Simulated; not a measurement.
## Run report: C3H16BNSi2, geometry relaxation (part 1 of 2)

- system: C3H16BNSi2
- method: RKS PBE0-D4/def2-TZVP

The geometry is a transition state displaced along its imaginary mode. The reaction was set up to form B1–N6 and C2–H5 and to break B1–C2 and H5–N6 (atoms counted from 1 in the order of the input); sticks are drawn by distance alone. Figures and captions count atoms from 1; the log counts them from 0 in places.

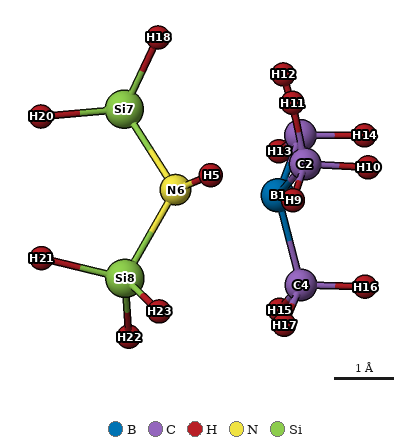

*The input geometry (ball-and-stick view, seen at a tilt; atoms are numbered from 1 in the order of the input).*

## The input
```yaml
crystal:
  periodic: [false, false, false]
  atoms:
    - {symbol: B, position_ang: [-0.353262, -0.745832, 0.003567]}
    - {symbol: C, position_ang: [0.918758, -1.655835, 0.498259]}
    - {symbol: C, position_ang: [-0.790470, -1.073364, -1.502665]}
    - {symbol: C, position_ang: [-1.536003, -0.708599, 1.083232]}
    - {symbol: H, position_ang: [0.941936, 0.031696, 0.265533]}
    - {symbol: N, position_ang: [0.478727, 0.817325, 0.022463]}
    - {symbol: Si, position_ang: [1.003978, 1.491661, -1.533190]}
    - {symbol: Si, position_ang: [0.164622, 1.902270, 1.391948]}
    - {symbol: H, position_ang: [1.318256, -1.526844, 1.523834]}
    - {symbol: H, position_ang: [0.406340, -2.618638, 0.485220]}
    - {symbol: H, position_ang: [1.804482, -1.762662, -0.158985]}
    - {symbol: H, position_ang: [0.036239, -1.080366, -2.221936]}
    - {symbol: H, position_ang: [-1.577850, -0.429855, -1.904332]}
    - {symbol: H, position_ang: [-1.189471, -2.092762, -1.489240]}
    - {symbol: H, position_ang: [-2.367253, -0.043775, 0.833589]}
    - {symbol: H, position_ang: [-1.942831, -1.724120, 1.124716]}
    - {symbol: H, position_ang: [-1.210302, -0.470179, 2.102054]}
    - {symbol: H, position_ang: [1.951358, 0.528207, -2.124402]}
    - {symbol: H, position_ang: [-0.102988, 1.761516, -2.482203]}
    - {symbol: H, position_ang: [1.703877, 2.770162, -1.249797]}
    - {symbol: H, position_ang: [1.002956, 3.112917, 1.201075]}
    - {symbol: H, position_ang: [-1.251136, 2.325252, 1.518785]}
    - {symbol: H, position_ang: [0.590039, 1.191824, 2.612473]}
basis:
  gaussian: {orbitals: def2-TZVP}
hamiltonian: {xc: pbe0, dispersion: d4}
relax: {f_tol: 0.005, max_steps: 200}
```

Run as:
```bash
dft run in.yaml --threads 4 --pin off --events-out ev --progress --plain --max-ram 66560MiB --backend cuda --devices 0, --max-vram 37GiB
```

## What the program printed
```
Functional definition: PBE0
  name "PBE0"
  cite "Adamo & Barone, J. Chem. Phys. 110, 6158 (1999) doi:10.1063/1.478522"
  cite "Perdew, Burke & Ernzerhof, Phys. Rev. Lett. 77, 3865 (1996) doi:10.1103/PhysRevLett.77.3865"
  parent pbe
  parameter a = 0.25
  parameter kappa = 0.804
  parameter beta = 0.06672455060314922
  exchange = (1 - a)*pbe_x(kappa = kappa, mu = beta*pi^2/3) + a*exact_x
  correlation = pbe_c(beta = beta)
2104 factors; their error is unknown
mean field evaluation 1: about -21265.1717 eV, gradient 9.0e1 eV
mean field evaluation 2: about -21244.3847 eV, gradient 1.2e2 eV
mean field evaluation 4: about -21282.6801 eV, gradient 7.4e0 eV
mean field evaluation 8: about -21282.8111 eV, gradient 4.9e-1 eV
mean field evaluation 16: about -21282.8615 eV, gradient 2.8e-4 eV
mean field -21282.86147063 eV, -782.1307330041 hartree, gradient 2.1e-5 eV, S^2 0.000000; 0 other end points of the search recorded, 0 dependent functions left out
the calculation of the forces begins
reference -21282.86151523 eV, -782.1307346431 hartree; 37, 37 occupied and 288, 288 virtual orbitals, 2104 factors
relax step   1: F+E_penalty+E_count = -21283.43868282 eV  Δ(F+E_penalty+E_count) = +0.000e0 eV  max|allowed force component| = 5.061e0 eV/Å  Δτ_max = 0.0000 Å  (30 SCF iters, accepted)
these checks for a lower state are left out or cut short: starts, cluster_reference, orbital_swaps, neighbouring_geometries, increment
2104 factors; their error is unknown
mean field -21283.33362273 eV, -782.1480842737 hartree, gradient 1.1e-5 eV, S^2 0.000000; 0 other end points of the search recorded, 0 dependent functions left out
[... from here on the field's lines of each further geometry are left out, up to the last ...]
relax step   2: F+E_penalty+E_count = -21283.90896434 eV  Δ(F+E_penalty+E_count) = -4.703e-1 eV  max|allowed force component| = 1.432e0 eV/Å  Δτ_max = 0.1416 Å  (31 SCF iters, accepted)
relax step   3: F+E_penalty+E_count = -21284.12491913 eV  Δ(F+E_penalty+E_count) = -2.160e-1 eV  max|allowed force component| = 1.278e0 eV/Å  Δτ_max = 0.1988 Å  (30 SCF iters, accepted)
relax step   4: F+E_penalty+E_count = -21284.27267441 eV  Δ(F+E_penalty+E_count) = -1.478e-1 eV  max|allowed force component| = 6.636e-1 eV/Å  Δτ_max = 0.2000 Å  (30 SCF iters, accepted)
relax step   5: F+E_penalty+E_count = -21284.33878099 eV  Δ(F+E_penalty+E_count) = -6.611e-2 eV  max|allowed force component| = 4.350e-1 eV/Å  Δτ_max = 0.1990 Å  (31 SCF iters, accepted)
relax step   6: F+E_penalty+E_count = -21284.35639870 eV  Δ(F+E_penalty+E_count) = -1.762e-2 eV  max|allowed force component| = 2.297e-1 eV/Å  Δτ_max = 0.1431 Å  (31 SCF iters, accepted)
relax step   7: F+E_penalty+E_count = -21284.36548882 eV  Δ(F+E_penalty+E_count) = -9.090e-3 eV  max|allowed force component| = 1.778e-1 eV/Å  Δτ_max = 0.1337 Å  (30 SCF iters, accepted)
relax step   8: F+E_penalty+E_count = -21284.36998551 eV  Δ(F+E_penalty+E_count) = -4.497e-3 eV  max|allowed force component| = 1.036e-1 eV/Å  Δτ_max = 0.0323 Å  (32 SCF iters, accepted)
relax step   9: F+E_penalty+E_count = -21284.37183743 eV  Δ(F+E_penalty+E_count) = -1.852e-3 eV  max|allowed force component| = 5.259e-2 eV/Å  Δτ_max = 0.0127 Å  (32 SCF iters, accepted)
relax step  10: F+E_penalty+E_count = -21284.37260918 eV  Δ(F+E_penalty+E_count) = -7.717e-4 eV  max|allowed force component| = 3.259e-2 eV/Å  Δτ_max = 0.0187 Å  (32 SCF iters, accepted)
relax step  11: F+E_penalty+E_count = -21284.37296248 eV  Δ(F+E_penalty+E_count) = -3.533e-4 eV  max|allowed force component| = 3.547e-2 eV/Å  Δτ_max = 0.0177 Å  (32 SCF iters, accepted)
relax step  12: F+E_penalty+E_count = -21284.37339174 eV  Δ(F+E_penalty+E_count) = -4.293e-4 eV  max|allowed force component| = 2.310e-2 eV/Å  Δτ_max = 0.0235 Å  (32 SCF iters, accepted)
relax step  13: F+E_penalty+E_count = -21284.38119461 eV  Δ(F+E_penalty+E_count) = -7.803e-3 eV  max|allowed force component| = 2.172e-1 eV/Å  Δτ_max = 0.1955 Å  (29 SCF iters, accepted)
relax step  14: F+E_penalty+E_count = -21284.39679956 eV  Δ(F+E_penalty+E_count) = -1.560e-2 eV  max|allowed force component| = 3.535e-1 eV/Å  Δτ_max = 0.1985 Å  (29 SCF iters, accepted)
relax step  15: F+E_penalty+E_count = -21284.42137598 eV  Δ(F+E_penalty+E_count) = -2.458e-2 eV  max|allowed force component| = 6.311e-1 eV/Å  Δτ_max = 0.1943 Å  (30 SCF iters, accepted)
relax step  16: F+E_penalty+E_count = -21284.44641258 eV  Δ(F+E_penalty+E_count) = -2.504e-2 eV  max|allowed force component| = 5.928e-1 eV/Å  Δτ_max = 0.1950 Å  (29 SCF iters, accepted)
relax step  17: F+E_penalty+E_count = -21284.47001377 eV  Δ(F+E_penalty+E_count) = -2.360e-2 eV  max|allowed force component| = 4.970e-1 eV/Å  Δτ_max = 0.1846 Å  (30 SCF iters, accepted)
relax step  18: F+E_penalty+E_count = -21284.48622176 eV  Δ(F+E_penalty+E_count) = -1.621e-2 eV  max|allowed force component| = 2.633e-1 eV/Å  Δτ_max = 0.1268 Å  (30 SCF iters, accepted)
relax step  19: F+E_penalty+E_count = -21284.49133367 eV  Δ(F+E_penalty+E_count) = -5.112e-3 eV  max|allowed force component| = 1.953e-1 eV/Å  Δτ_max = 0.0778 Å  (31 SCF iters, accepted)
relax step  20: F+E_penalty+E_count = -21284.49403061 eV  Δ(F+E_penalty+E_count) = -2.697e-3 eV  max|allowed force component| = 4.967e-2 eV/Å  Δτ_max = 0.0186 Å  (31 SCF iters, accepted)
relax step  21: F+E_penalty+E_count = -21284.49438665 eV  Δ(F+E_penalty+E_count) = -3.560e-4 eV  max|allowed force component| = 1.187e-2 eV/Å  Δτ_max = 0.0083 Å  (32 SCF iters, accepted)
relax step  22: F+E_penalty+E_count = -21284.49442462 eV  Δ(F+E_penalty+E_count) = -3.797e-5 eV  max|allowed force component| = 8.658e-3 eV/Å  Δτ_max = 0.0042 Å  (32 SCF iters, accepted)
the calculation of the forces begins
reference -21283.90109549 eV, -782.1689385130 hartree; 37, 37 occupied and 288, 288 virtual orbitals, 2104 factors
relax step  23: F+E_penalty+E_count = -21284.49442846 eV  Δ(F+E_penalty+E_count) = -3.844e-6 eV  max|allowed force component| = 1.766e-3 eV/Å  Δτ_max = 0.0034 Å  (22 SCF iters, accepted)
2104 factors; their error is unknown
mean field evaluation 192: about -21283.9011 eV, gradient 2.1e-5 eV
```

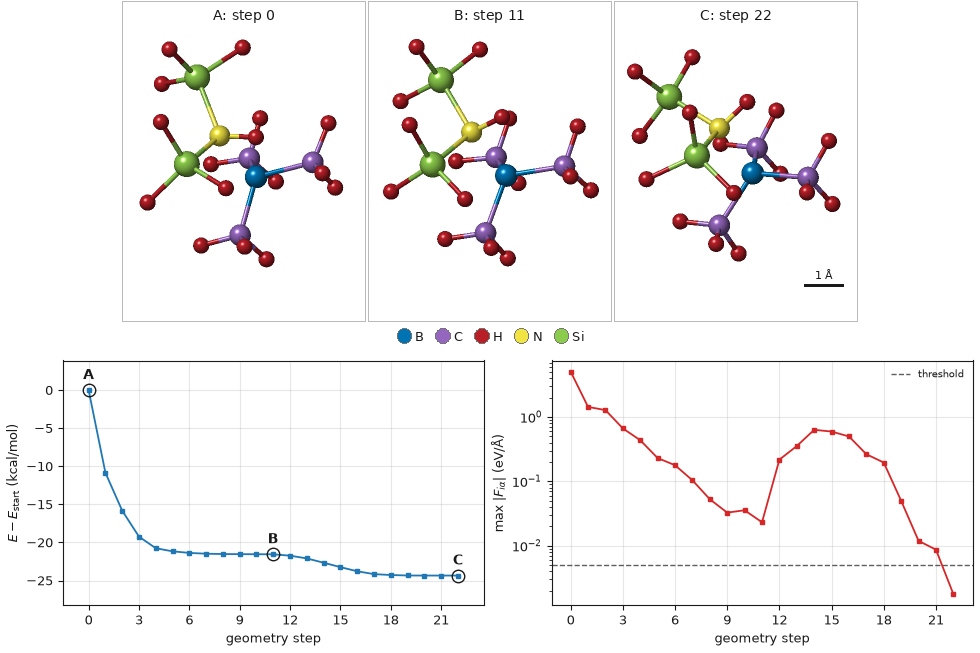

*Frames of the relaxation (ball-and-stick view, seen at a tilt) above the curves, on which the letters mark them (the first geometry is step 0 here and step 1 in the log).*

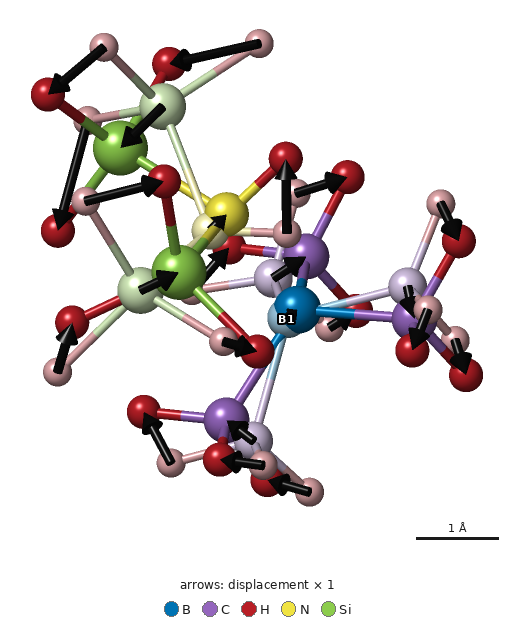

*Start (faint) and end (solid) with the displacements as black arrows, at true length (ball-and-stick view, seen at a tilt). The two geometries are laid on each other by the best rigid fit.*

Over 22 geometry steps the energy falls by 24.3 kcal/mol. The largest force component goes from 5.1 to 0.0018 eV/Å. The largest move after the best rigid fit is that of H19, 1.42 Å. Largest moves by element: H 1.42 Å, Si 0.76 Å, C 0.50 Å, N 0.28 Å, B 0.16 Å. Among the contacts that change: H5–N6 0.944 → 1.019 Å, B1–C2 1.640 → 1.613 Å, N6–Si7 1.775 → 1.791 Å, B1–C3 1.602 → 1.616 Å. Among the angles that change: B1–C2–H10 97.0° → 109.2°, N6–Si8–H22 114.2° → 106.3°, Si7–N6–Si8 119.8° → 112.4°. (Atoms are counted from 1 in the order of the input.)

```
mean field -21283.90105067 eV, -782.1689368659 hartree, gradient 1.6e-5 eV, S^2 0.000000; 1 other end points of the search recorded, 0 dependent functions left out
the calculation of the forces begins
reference -21283.90109549 eV, -782.1689385130 hartree; 37, 37 occupied and 288, 288 virtual orbitals, 2104 factors
Total energy: -21284.49447328 eV, -782.1907447447 hartree
Atom 0 at    -0.200861    -0.796847     0.006936 Å, force    -0.000446    -0.001766    -0.001015 eV/Å
Atom 1 at     0.732205    -1.778499     0.883773 Å, force    -0.000120     0.000834     0.000168 eV/Å
Atom 2 at    -0.339690    -1.304480    -1.520952 Å, force    -0.000546    -0.000043     0.000086 eV/Å
Atom 3 at    -1.618338    -0.434740     0.687783 Å, force    -0.000620     0.000411     0.000735 eV/Å
Atom 4 at     1.675224     0.361974    -0.181243 Å, force     0.000098    -0.000348     0.000231 eV/Å
Atom 5 at     0.723242     0.704355    -0.057528 Å, force     0.000703     0.000980    -0.000403 eV/Å
Atom 6 at     0.290023     1.694530    -1.485744 Å, force     0.000283     0.000174     0.000614 eV/Å
Atom 7 at     0.624697     1.630280     1.470466 Å, force    -0.000033     0.000857    -0.000188 eV/Å
Atom 8 at     0.903865    -1.448669     1.914726 Å, force     0.000080    -0.000271     0.000089 eV/Å
Atom 9 at     0.253353    -2.760930     0.956457 Å, force    -0.000267    -0.000392    -0.000196 eV/Å
Atom 10 at     1.716059    -1.957707     0.428306 Å, force     0.000011     0.000081     0.000112 eV/Å
Atom 11 at     0.619993    -1.463181    -2.028339 Å, force     0.000079     0.000257    -0.000002 eV/Å
Atom 12 at    -0.958928    -0.676679    -2.174481 Å, force     0.000616     0.000117     0.000044 eV/Å
Atom 13 at    -0.837097    -2.280547    -1.502141 Å, force     0.000009    -0.000347     0.000191 eV/Å
Atom 14 at    -2.207008     0.309184     0.138442 Å, force     0.000089    -0.000537     0.000325 eV/Å
Atom 15 at    -2.225087    -1.346767     0.705767 Å, force     0.000446     0.000421    -0.000093 eV/Å
Atom 16 at    -1.562150    -0.102522     1.732284 Å, force     0.000649    -0.000018    -0.000682 eV/Å
Atom 17 at     0.943539     1.124338    -2.681562 Å, force    -0.000462    -0.000105     0.000067 eV/Å
Atom 18 at    -1.179397     1.755070    -1.595648 Å, force    -0.000146     0.000071    -0.000298 eV/Å
Atom 19 at     0.819282     3.065141    -1.247221 Å, force    -0.000014    -0.000108    -0.000066 eV/Å
```

The PBE0-D4/def2-TZVP run behind this (23 atoms in its input) needed 45 s on one NVIDIA H100 GPU, with 4 threads of AMD EPYC 7R13. The host and GPU were shared, so the time is rough. The program was a development build.
